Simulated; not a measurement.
# Energy of Cu3Sn along a strain of the cell

System: Cu3Sn (Immm, 4 atoms in the cell).
Method: DFT LDA, scalar-relativistic, plane waves, PAW, PAW set soft_1, no spin polarisation.

The 7 runs differ only in the geometry, by a strain of the cell at fixed fractional positions. Against run 4, the strain is εzz = η. The structure derives from a Materials Project entry.

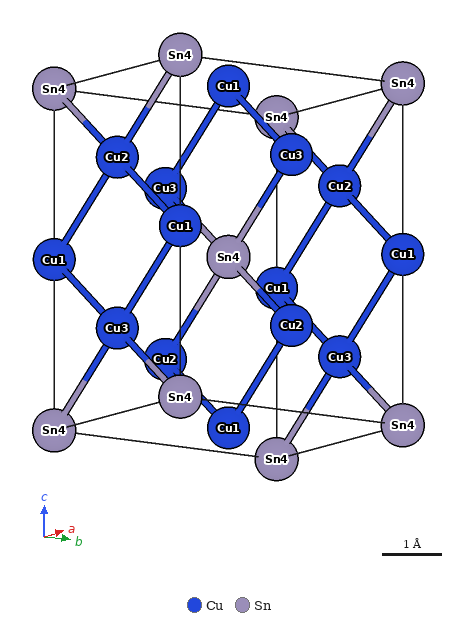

Figure 1. The structure of run 4 (ball-and-stick view of the cell 2 times as large as that of the calculation, set on its symmetry axes, seen at an oblique angle; atoms are numbered from 1 in the order of the input). An atom can appear more than once, as a periodic image.

**Input of run 4**
```yaml
crystal:
  lattice:
    - [-0.2989879094, 2.989879094, 2.989879094]
    - [2.989879094, -0.2989879094, 2.989879094]
    - [2.6908911846, 2.6908911846, 0.0]
  atoms:
    - { symbol: Cu, position: [0.5, 0.5, 0.5] }
    - { symbol: Cu, position: [0.75, 0.75, 0.75] }
    - { symbol: Cu, position: [0.25, 0.25, 0.25] }
    - { symbol: Sn, position: [0.0, 0.0, 0.0] }
basis:
  ecutwfc: 520.0
kpoints:
  mp_grid: { grid: [12, 12, 12] }
hamiltonian:
  xc: lda
  pseudopotentials: { kind: paw, paw: { folder: soft_1 } }
scf:
  occupations: { method: gaussian, width: 0.15 }
output:
  forces: true
  stress: true
  eigenvalues: true
```

Command:
```bash
dft run input.yaml --threads 2 --pin off --max-ram 4096MiB --backend cpu --events-out ev --progress --plain --runs-dir out
```

Lattice vectors (Å) and fractional positions of run 4:
```
  -0.298988    2.989879    2.989879
   2.989879   -0.298988    2.989879
   2.690891    2.690891    0.000000
Cu  0.500000  0.500000  0.500000
Cu  0.750000  0.750000  0.750000
Cu  0.250000  0.250000  0.250000
Sn  0.000000  0.000000  0.000000
```

Run 3 differs from it as follows:
```diff
-    - [-0.2989879094, 2.989879094, 2.989879094]
-    - [2.989879094, -0.2989879094, 2.989879094]
+    - [-0.2989879094, 2.989879094, 2.8801505313]
+    - [2.989879094, -0.2989879094, 2.8801505313]
```

**Results, with one run withheld**

```csv
run,strain parameter η (%),"free energy per atom, from the lowest run given (meV)",pressure (GPa)
1,−11.0000,197.65,36.35
2,−7.3300,106.78,24.67
3,−3.6700,?,?
4,0.0000,15.40,7.93
5,3.6700,0.59,1.95
6,7.3300,0.00,−2.88
7,11.0000,10.69,−6.81
```

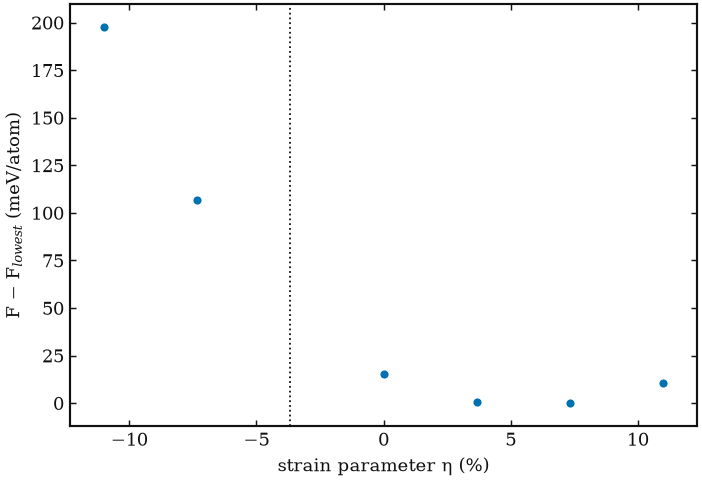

Figure 2. Free energy per atom of the runs given; the dotted line marks run 3.

Estimate the energy of run 3 from the others.

A cubic polynomial in the coordinate, fitted to the 6 runs given, misses them by at most 0.86 meV per atom. With x = η − 0.6117, it reads F = 11 − 5.4212 x + 0.70413 x² − 0.01815 x³ (meV per atom). At run 3 it gives 48.55 meV per atom, and the run itself gives 49.14. The fit has its minimum at η = 5.3175 %. The fit misses that run by 0.59 meV per atom.

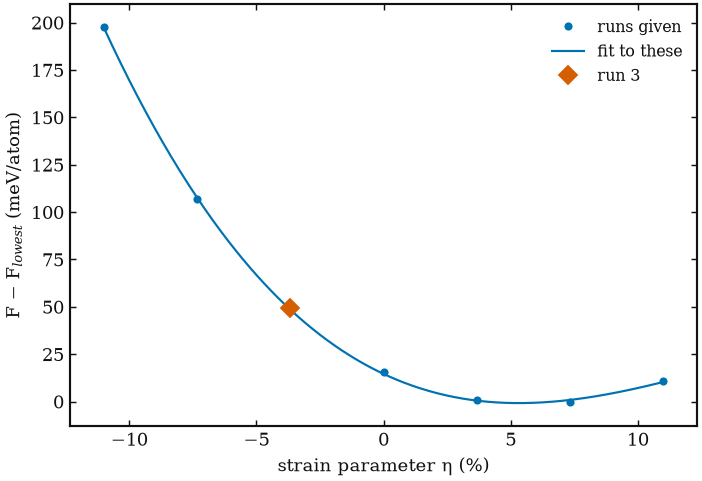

Figure 3. The fit and the withheld run.

**Output, shortened to warnings, some set-up lines, iterations and results (run 3)**
```
Warning: [file] the record states the generating functional pbe (its physics header spells it `PBE`), which answers neither for hamiltonian.xc's functional nor for the lda family's — results may be inconsistent (PPs are generated against a specific XC)
Warning: [file] the record states the generating functional pbe (its physics header spells it `PBE`), which answers neither for hamiltonian.xc's functional nor for the lda family's — results may be inconsistent (PPs are generated against a specific XC)
Basis set: ecut = 520 eV, 1385 PW (Γ)
Symmetry: 8 space group operations
k-points: 280 of 1728
Initial density: superposition of atomic densities (chi_scale 0.1, normalization cell, long waves kept (reshape's long-wave potential 0.00 eV rms))
[...]
SCF iter   1: F=—  HF=-25549.216506 eV  |F-HF|=—  |Δ(HF+E_count)|=         —  Δρ=2.50e-1  dr2=1.94e1  ethr=3.10e-3  ⟨swp⟩=6.7  Hψ=44201  notcnv=0  defer=23
SCF iter   2: F=—  HF=-25546.450287 eV  |F-HF|=—  |Δ(HF+E_count)|=    2.77e0  Δρ=6.36e-2  dr2=1.72e0  ethr=3.10e-3  ⟨swp⟩=2.0  Hψ=25047  notcnv=0  defer=502
SCF iter   3: F=—  HF=-25545.935814 eV  |F-HF|=—  |Δ(HF+E_count)|=   5.14e-1  Δρ=4.30e-2  dr2=8.16e-1  ethr=2.42e-3  ⟨swp⟩=2.0  Hψ=15771  notcnv=0  defer=504
SCF iter   4: F=—  HF=-25545.777604 eV  |F-HF|=—  |Δ(HF+E_count)|=   1.58e-1  Δρ=8.93e-3  dr2=3.87e-2  ethr=1.15e-3  ⟨swp⟩=2.0  Hψ=17191  notcnv=0  defer=504
SCF iter   5: F=—  HF=-25545.811129 eV  |F-HF|=—  |Δ(HF+E_count)|=   3.35e-2  Δρ=5.78e-3  dr2=9.34e-3  ethr=5.45e-5  ⟨swp⟩=2.0  Hψ=20439  notcnv=0  defer=500
SCF iter   6: F=—  HF=-25545.807951 eV  |F-HF|=—  |Δ(HF+E_count)|=   3.18e-3  Δρ=1.26e-3  dr2=5.34e-4  ethr=1.32e-5  ⟨swp⟩=2.0  Hψ=20935  notcnv=0  defer=500
SCF iter   7: F=—  HF=-25545.808648 eV  |F-HF|=—  |Δ(HF+E_count)|=   6.97e-4  Δρ=4.22e-4  dr2=9.52e-5  ethr=7.51e-7  ⟨swp⟩=2.0  Hψ=21474  notcnv=0  defer=500
SCF iter   8: F=—  HF=-25545.808657 eV  |F-HF|=—  |Δ(HF+E_count)|=   8.87e-6  Δρ=9.97e-5  dr2=8.32e-6  ethr=1.34e-7  ⟨swp⟩=2.1  Hψ=16375  notcnv=0  defer=500
SCF iter   9: F=—  HF=-25545.808654 eV  |F-HF|=—  |Δ(HF+E_count)|=   2.42e-6  Δρ=3.00e-5  dr2=3.48e-7  ethr=1.17e-8  ⟨swp⟩=2.0  Hψ=18040  notcnv=0  defer=500
SCF iter  10: F=-25545.808654 eV  HF=-25545.808654 eV  |F-HF|=1.51e-8  |Δ(HF+E_count)|=   1.16e-7  Δρ=5.05e-6  dr2=1.43e-8  ethr=1.41e-10  ⟨swp⟩=9.9  Hψ=54549  notcnv=0
SCF 1 converged in 10 iterations: F = -25545.808654 eV  dr2 = 1.43e-8
SCF converged after 10 iterations
Free energy (F): -25545.808654 eV
Harris-Foulkes:  -25545.808654 eV  (|F-HF|=1.51e-8)
Internal energy: -25545.797309 eV  (E = F + TS)
E sigma→0 (E₀):  -25545.802982 eV
Entropy (-TS):   -0.011345 eV (-2.836 meV/atom)
Fermi energy:    18.000054 eV
--- Per-component energies (eV) ---
  E_band       = -1036.733319
  E_kinetic    = 969.139980
  E_local      = -14668.875922  (includes V_loc(G=0)·N_el)
  E_nonlocal   = 2837.784340
  E_hartree    = 6372.926561
  E_xc         = -336.527357
  E_vxc        = -355.437978  (∫ρ·V_xc dr)
  E_paw        = -9468.983082  (= ΣΔE_a)
  E_vpaw       = -2565.198502  (= ΣTr[D̂ρ^β])
  E_aug_tail   = 0.001064  (compensation charges beyond the density's cutoff)
  E_ewald      = -11253.036767
  E_core_change = 1.773874  (= ΣΔE_core)
  E_smearing   = -0.011345  (= −TS)
  E_closure    = -0.000000  (closes the sum)
  Σ components = -25545.808654   (vs F -25545.808654, Δ=0.00e0)
--- Forces (eV/Å), atoms counted from 1 ---
  atom   1  Cu     0.00000000     0.00000000     0.00000000
  atom   2  Cu     0.00000000    -0.00000000    -0.94981014
  atom   3  Cu     0.00000000    -0.00000000     0.94981014
  atom   4  Sn     0.00000000     0.00000000     0.00000000
  max |Σ_I F_I| component: 6.94e-18 eV/Å
--- Stress (GPa, compression-positive) ---
       15.693089      18.427478       0.000000
       18.427478      15.693089       0.000000
       -0.000000      -0.000000      14.780010
  P = ⅓ Tr σ = 15.3887 GPa (153.887 kbar)
```

The program warns: the PAW datasets were made with another functional.

Run times: 7 timed runs behind this (LDA single point; inputs of 4 atoms) took 30 to 37 s of wall time each (median 32 s), on 2 threads of Arm Neoverse V1. The hosts were shared, and the program was a development build.
